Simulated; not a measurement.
# Band structure of ZrB₂

ZrB₂, hexagonal, space group P6/mmm (No. 191), a = 3.170 Å and c = 3.533 Å. These bands were computed with PBE (a plane-wave cutoff of 420 eV and 18 × 18 × 12 k-points). Dots are the computed points. Zero is the Fermi level.

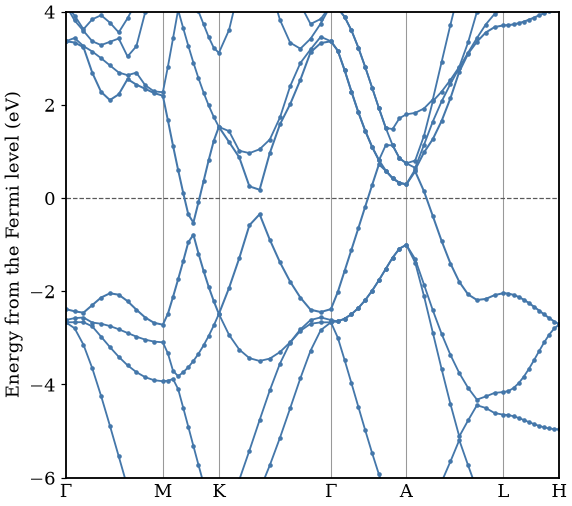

There is no gap: two bands pass through the Fermi level on the path. The lowest of them runs from −2.72 eV at M to 0.72 eV between A and Γ (about 36 % of the way from A). Another, higher up, runs from −0.53 eV between K and M (about 45 % of the way from K) to 4.05 eV at H.

The run (SCF, bands and DOS, PBE, ZrB2, 3 atoms, k-mesh 18×18×12, cutoff 420 eV, dense mesh 24×24×16) took 2.4 s on 8 threads of AMD EPYC 7B13 (Zen 3), shared host.
